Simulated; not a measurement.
# CsCl: electron bands

CsCl, cubic, space group Pm3̄m (No. 221); a = 4.123 Å. The plot shows bands computed with PBEsol and spin–orbit coupling (a plane-wave cutoff of 420 eV and 6 × 6 × 6 k-points). Dots are the computed points. Zero is the top of the valence band.

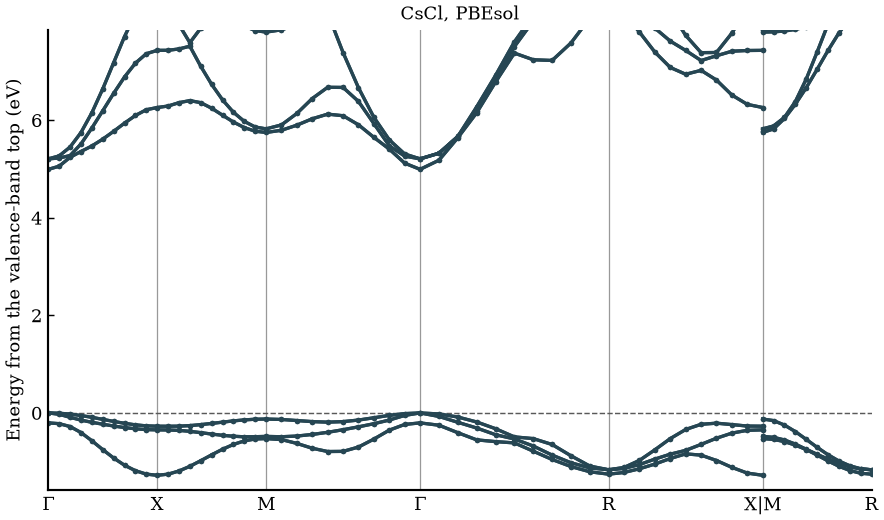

Both band edges lie at Γ on this path. The smallest gap on the path, 4.99 eV, is a vertical one to within 0.01 eV. The uppermost set of filled bands, three in number, spans 1.3 eV on these lines. Gaps from PBEsol tend to fall short of measured ones, often by a third or more.

| point | highest filled (eV) | lowest empty (eV) | difference (eV) |
| --- | --- | --- | --- |
| Γ | 0.00 | 4.99 | 4.99 |
| X | −0.27 | 6.26 | 6.53 |
| M | −0.12 | 5.75 | 5.87 |
| R | −1.17 | 8.35 | 9.52 |

Some of these levels lie outside the frame of the plot.

Cost of the run (SCF, optical response and bands, PBEsol, spin-orbit, CsCl, 2 atoms, k-mesh 6×6×6, cutoff 420 eV, dense mesh 8×8×8): 36 s of wall time on 4 threads of Arm Neoverse V2, shared host.
